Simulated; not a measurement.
# ENDOR lines computed for an S vacancy holding one electron in Li₂S

An unpaired electron shifts the frequencies at which nearby nuclei flip to |ν ± A/2|, with ν the Larmor frequency and A the hyperfine coupling. The lines are drawn for couplings from density-functional theory, for an S vacancy holding one electron in Li₂S at 339 mT and for the field along each principal axis of each nucleus. A dotted line marks the bare Larmor frequency where the scale includes it. Quadrupole splittings are left out. Not all nuclei near the centre are drawn. The cell carries a charge of +1. The functional is PBE. Atoms that lie as near to a neighbouring centre as to this one are left out, among them all S atoms, whose nuclei therefore don't show.

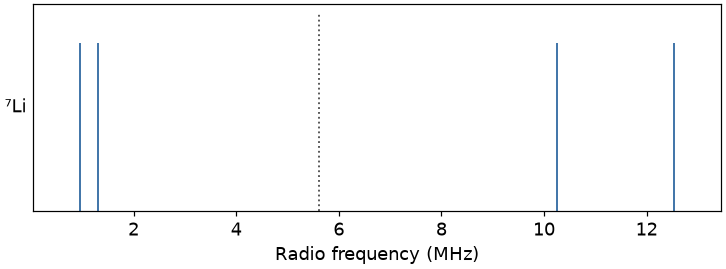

For ⁷Li the nuclear Larmor frequency at this field is 5.61 MHz. The largest principal coupling among those drawn, 13.8 MHz, gives lines at 1.31 and 12.53 MHz, which lie on both sides of half the coupling and differ by twice the Larmor frequency.

Wall times in the study that this comes from, which may hold more runs than are used here (Li16S7, 23 atoms, charge +1, k-mesh 2×2×2), on shared hosts:

| program | run | level | cutoff | hardware | wall time |
| --- | --- | --- | --- | --- | --- |
| unnamed code | relaxation of atoms | PBE, spin-polarised | 420 eV | 4 threads of Arm Neoverse V1 | 6.7 s |
| unnamed code | SCF | PBE, spin-polarised | 420 eV | 4 threads of Arm Neoverse V1 | 4.6 s |
